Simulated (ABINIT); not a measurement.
# A GW chain in ABINIT: CaO (P6_3/mmc), part 2 of 2

Wanted: ground state, empty states, screening and self-energy for CaO (P6_3/mmc).

ABINIT 10.8.3; LDA and many-body steps on it, plane waves. Known limits of the many-body steps: not at the basis limit; coarse k mesh.

So far. Step 2 (Ground state): The gap is direct, at Γ. Step 3 (Empty states on the mesh, 3×3×2 mesh, 63 bands): On this mesh the gap is 3.023 eV.

## (4) Screening, 3×3×2 mesh, 59 bands, screening to 106.1 eV

The RPA dielectric matrix is built and inverted for each q.

This step: RPA screening on LDA, plane waves, norm-conserving pseudopotentials.

Input file run.abi:

```
acell 3*1.0 Angstrom
rprim 
  3.991975824494 -0.000000000024 0.000000000000
  -1.995987912227 3.457152475317 0.000000000000
  0.000000000000 0.000000000000 4.784840010000
ntypat 2
znucl 20 8
natom 4
typat 1 1 2 2
xred 
  0.333333333333 0.666666666667 0.750000000000
  0.666666666667 0.333333333333 0.250000000000
  0.333333333333 0.666666666667 0.250000000000
  0.666666666667 0.333333333333 0.750000000000
pp_dirpath "pseudos"
pseudos "Ca.upf, O.upf"
ecut 36
ngkpt 3 3 2
nshiftk 1
shiftk 0 0 0
kptopt 1
chksymbreak 0
istwfk *1
occopt 1
irdwfk 1
optdriver 3
nband 59
ecuteps 3.9
inclvkb 2
awtr 1
symchi 1
indata_prefix "in"
outdata_prefix "out"
tmpdata_prefix "tmp"
```

Launch:

```console
> OMP_NUM_THREADS=1 mpirun -n 8 abinit run.abi > log
```

Numbers of over 12 decimals in the logs are rounded to 6 here.

What it wrote:

```text
.Version 10.8.3 of ABINIT. v10.8.2 released Aug 2026.

 Symmetries : space group P6_3/m m c (#194); Bravais hP (primitive hexag.)
[... echo of the input left out ...]
== DATASET  1 ==================================================================
-   mpi_nproc: 8, omp_nthreads: 1 (-1 if OMP is not activated)

--- !DatasetInfo
iteration_state: {dtset: 1, }
dimensions: {natom: 4, nkpt: 6, mband: 59, nsppol: 1, nspinor: 1, nspden: 1, mpw: 4632, }
cutoff_energies: {ecut:  36.0, pawecutdg:  -1.0, }
electrons: {nelect:   3.20000000E+01, charge:   0.00000000E+00, occopt:   1.00000000E+00, tsmear:   1.00000000E-02, }

 SCREENING: Calculation of the susceptibility and dielectric matrices

 Based on a program developped by R.W. Godby, V. Olevano, G. Onida, and L. Reining.
 Incorporated in ABINIT by V. Olevano, G.-M. Rignanese, and M. Torrent.
.Using double precision arithmetic ; gwpc =  8

[... cell and pseudopotentials left out ...]
--------------------------------------------------------------------------------

 ==== K-mesh for the wavefunctions ====
 Number of points in the irreducible wedge :     6
[... list of points left out ...]
 Together with 24 symmetry operations and time-reversal symmetry
 yields    18 points in the full Brillouin Zone.

 ==== Q-mesh for the screening function ====
 Number of points in the irreducible wedge :     6
[... list of points left out ...]
 Together with 24 symmetry operations and time-reversal symmetry
 yields    18 points in the full Brillouin Zone.

 setmesh: FFT mesh size selected  =    24x   24x   36
          total number of points  =        20736

 vcoul_init : cutoff-mode = AUXILIARY_FUNCTION
 q-points for optical limit:   1
     1)      0.000010    0.000020    0.000030

- screening: taking advantage of time-reversal symmetry
- Maximum band index for partially occupied states nbvw = 16
- Remaining bands to be divided among processors   nbcw = 43
- Number of bands treated by each node ~5

 Number of electrons calculated from density =   32.0000; Expected =   32.0000
 average of density, n =  0.071809
 r_s =    1.4925
 omega_plasma =   25.8491 [eV]

 calculating chi0 at frequencies [eV] :
  1    0.000000E+00    0.000000E+00
  2    0.000000E+00    2.584910E+01

--------------------------------------------------------------------------------
  q-point number  1        q = ( 0.000000, 0.000000, 0.000000) [r.l.u.]
--------------------------------------------------------------------------------
[... chi0 elements left out ...]
 For q-point:  0.000010 0.000020 0.000030
  dielectric constant =   3.4557
  dielectric constant without local fields =   3.8338

  Average fulfillment of the sum rule on Im[epsilon] for q-point    1 :     42.64  [%]
[... wings left out ...]
  q-point number  2        q = ( 0.333333, 0.000000, 0.000000) [r.l.u.]
--------------------------------------------------------------------------------
[... chi0 elements left out ...]
  Average fulfillment of the sum rule on Im[epsilon] for q-point    2 :     53.44  [%]

 [... 4 further q-points ...]
```

Wall time 5.7 s (8 MPI ranks of Arm Neoverse V1, shared host); peak memory 1.1 GiB.

This step gave:

- ε∞ with local fields, on this mesh, along the program's q direction: 3.456
- the same without local fields: 3.834
- plasma frequency: 25.85 eV
- plane waves in the screening matrix: 159

Local fields lower ε∞ by 10 %. On a Γ-centred mesh this coarse the value itself is usually too large, while a short band sum pulls it down.

## (5) Self-energy, 3×3×2 mesh, 59 bands, screening to 106.1 eV

The self-energy is evaluated for the states that the input lists, and the levels follow from it, in one-shot runs by the linearised quasiparticle equation.

This step: G0W0 on LDA, plane waves, norm-conserving pseudopotentials.

run.abi, as its differences from that of step 4:

```diff
@@ -25,8 +25,15 @@
 irdwfk 1
-optdriver 3
+optdriver 4
 nband 59
+gwcalctyp 0
+ecutsigx 36
+symsigma 1
+nkptgw 1
+kptgw 
+  0.0000000000 0.0000000000 0.0000000000
+bdgw 
+  15 19
 ecuteps 3.9
-inclvkb 2
-awtr 1
-symchi 1
+irdscr 1
+ppmodel 1
 indata_prefix "in"
```

What it wrote:

```text
.Version 10.8.3 of ABINIT. v10.8.2 released Aug 2026.

 Symmetries : space group P6_3/m m c (#194); Bravais hP (primitive hexag.)
[... echo of the input left out ...]
== DATASET  1 ==================================================================
-   mpi_nproc: 8, omp_nthreads: 1 (-1 if OMP is not activated)

--- !DatasetInfo
iteration_state: {dtset: 1, }
dimensions: {natom: 4, nkpt: 6, mband: 59, nsppol: 1, nspinor: 1, nspden: 1, mpw: 4632, }
cutoff_energies: {ecut:  36.0, pawecutdg:  -1.0, }
electrons: {nelect:   3.20000000E+01, charge:   0.00000000E+00, occopt:   1.00000000E+00, tsmear:   1.00000000E-02, }

 SIGMA: Calculation of the GW corrections

 Based on a program developped by R.W. Godby, V. Olevano, G. Onida, and L. Reining.
 Incorporated in ABINIT by V. Olevano, G.-M. Rignanese, and M. Torrent.
.Using double precision arithmetic ; gwpc =  8

[... cell and pseudopotentials left out ...]
--------------------------------------------------------------------------------

 ==== K-mesh for the wavefunctions ====
 Number of points in the irreducible wedge :     6
[... list of points left out ...]
 Together with 24 symmetry operations and time-reversal symmetry
 yields    18 points in the full Brillouin Zone.

 ==== Q-mesh for screening function ====
 Number of points in the irreducible wedge :     6
[... list of points left out ...]
 Together with 24 symmetry operations and time-reversal symmetry
 yields    18 points in the full Brillouin Zone.

 vcoul_init : cutoff-mode = AUXILIARY_FUNCTION
 q-points for optical limit:   1
     1)      0.000010    0.000020    0.000030
 setmesh: FFT mesh size selected  =    36x   36x   50
          total number of points  =        64800

 Number of electrons calculated from density =   32.0000; Expected =   32.0000
 average of density, n =  0.071809
 r_s =    1.4925
 omega_plasma =   25.8491 [eV]

 === KS Band Gaps ===
  >>>> For spin  1
   Minimum direct gap =   3.0226 [eV], located at k-point      :   0.0000  0.0000  0.0000
   Fundamental gap    =   3.0226 [eV], Top of valence bands at :   0.0000  0.0000  0.0000
                                       Bottom of conduction at :   0.0000  0.0000  0.0000
 SIGMA fundamental parameters:
 PLASMON POLE MODEL  1
 number of plane-waves for SigmaX                 4603
 number of plane-waves for SigmaC and W            159
 number of plane-waves for wavefunctions          4603
 number of bands                                    59
 number of independent spin polarizations            1
 number of spinorial components                      1
 number of k-points in IBZ                           6
 number of q-points in IBZ                           6
 number of symmetry operations                      24
 number of k-points in BZ                           18
 number of q-points in BZ                           18
 number of frequencies for dSigma/dE                 9
 frequency step for dSigma/dE [eV]                0.25
 number of omega for Sigma on real axis              0
 max omega for Sigma on real axis  [eV]           0.00
 zcut for avoiding poles [eV]                     0.10

 EPSILON^-1 parameters (SCR file):
 dimension of the eps^-1 matrix on file            159
 dimension of the eps^-1 matrix used               159
 number of plane-waves for wavefunctions          4603
 number of bands                                    59
 number of q-points in IBZ                           6
 number of frequencies                               2
 number of real frequencies                          1
 number of imag frequencies                          1

 matrix elements of self-energy operator (all in [eV])

 Perturbative Calculation

--- !SelfEnergy_ee
iteration_state: {dtset: 1, }
kpoint     : [   0.000,    0.000,    0.000, ]
spin       : 1
KS_gap     :    3.023
QP_gap     :    4.540
Delta_QP_KS:    1.517
data: !SigmaeeData |
     Band     E0 <VxcDFT>   SigX SigC(E0)      Z dSigC/dE  Sig(E)    E-E0       E
       15   2.107 -17.717 -23.268   4.571   0.782  -0.279 -18.484  -0.767   1.340
       16   3.209 -19.263 -24.613   4.752   0.782  -0.278 -19.731  -0.468   2.741
       17   6.231  -8.815  -4.465  -3.119   0.853  -0.172  -7.765   1.050   7.281
       18   9.232 -13.968  -6.857  -3.710   0.839  -0.193 -11.117   2.852  12.084
       19   9.232 -13.968  -6.857  -3.710   0.839  -0.193 -11.117   2.852  12.084

== END DATASET(S) ==============================================================
================================================================================

 -outvars: echo values of variables after computation  --------
           etotal      0.0000000000E+00
            nband          59
             nkpt           6
          spgroup         194
 [... the other variables as echoed above ...]

 Calculation completed.
```

The job ended after 2.7 s (8 MPI ranks; peak memory 0.14 GiB).

Numbers from this step:

```yaml
g0w0_gap_on_the_points_computed: 4.540 eV
starting_gap_on_the_mesh: 3.023 eV
k_of_the_valence_top: 0, 0, 0
k_of_the_conduction_bottom: 0, 0, 0
z_at_the_valence_top: 0.782
z_at_the_conduction_bottom: 0.853
least_direct_g0w0_gap_on_the_computed_points: 4.540 eV
```

The gap on the mesh goes from 3.02 eV to 4.54 eV, a correction of +1.52 eV.

Limits: finite bands, cutoff and mesh; coarse k mesh. v1 is the top filled band, c1 the lowest empty one. The levels before and after the correction (eV, zero at the valence-band top of each column):

|  | conduction bottom | valence top |
| --- | --- | --- |
| Kohn-Sham | 3.02 | 0.00 |
| G0W0 | 4.54 | 0.00 |

|  | level | energy (eV) |
| --- | --- | --- |
| Kohn-Sham | Γ v2 | -1.102 |
| Kohn-Sham | Γ v1 | 0.000 |
| Kohn-Sham | Γ c1 | 3.023 |
| Kohn-Sham | Γ c2-c3 | 6.024 |
| G0W0 | Γ v2 | -1.401 |
| G0W0 | Γ v1 | 0.000 |
| G0W0 | Γ c1 | 4.540 |
| G0W0 | Γ c2-c3 | 9.343 |

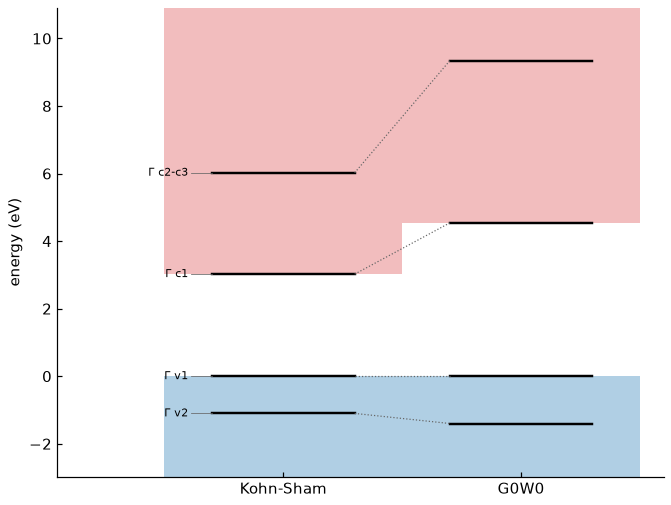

Levels before and after the correction. Shaded: valence and conduction bands.

## (6) Where the time went

Times are wall times on 8 MPI ranks of Arm Neoverse V1, shared host, good to a factor of about two.

| step | time | share | memory (GiB) |
| --- | --- | --- | --- |
| ground state | 17 s | 49 % | 0.73 |
| empty states on the mesh | 9.1 s | 27 % | 0.61 |
| screening | 5.7 s | 17 % | 1.1 |
| self-energy | 2.7 s | 8 % | 0.14 |

## (7) Results

```yaml
lda_gap: 3.02 eV, direct
g0w0_gap_on_the_mesh: 4.54 eV
gw_settings: 3×3×2 mesh, 59 bands, screening to 106.1 eV, Godby-Needs plasmon pole
known_limits: not at the basis limit; coarse k mesh
```

**Reading.** G0W0 moves the gap on the mesh from 3.02 eV to 4.54 eV (+1.52 eV), with Z of 0.78 and 0.85 at the edges. Local fields lower the RPA ε∞ on this mesh from 3.83 to 3.46; a Γ-centred mesh this coarse tends to raise both, most where the direct gap is narrow, while a short band sum lowers them. Only 1 of the mesh's irreducible points was corrected, so a valley elsewhere could overtake. The dearest step here is «ground state». Bands and cutoff are finite, so the gap is not at the basis limit. The miss can reach some tenths of an eV and take either sign; the mesh is an error of its own. In the G0W0 run levels were corrected at 1 k point alone, so a gap called «on the mesh» is the least over those, and an edge elsewhere would be missed. The 3×3×2 mesh is coarse for this cell, which bears on the long-range parts of exchange and screening.

[Paths, hosts, dates, memory and timing lines, banners, echoed tables and standing remarks are left out of the program output.]

[Logs are printed without paths, hosts, clocks, repeated set-up lines and the standing remarks that a program may print on its own settings, such as how far it seeks lower states.]

[Runs of the session that timed out or met a known fault of the program may be left out.]

[Hosts, paths, dates, database ids (printed as entryN), source tags and the programs' standing remarks are cut or masked in the printed files.]

[G0W0 gaps are taken among the corrected bands and points alone; a level outside them can change the order at an edge.]

[Where the unnamed code stands beside ABINIT at settings called matched, ABINIT's density can come from a denser mesh and the files from another edition; pairs whose starting gaps differed by over 0.03 eV were left out, so agreement reads better than it is.]
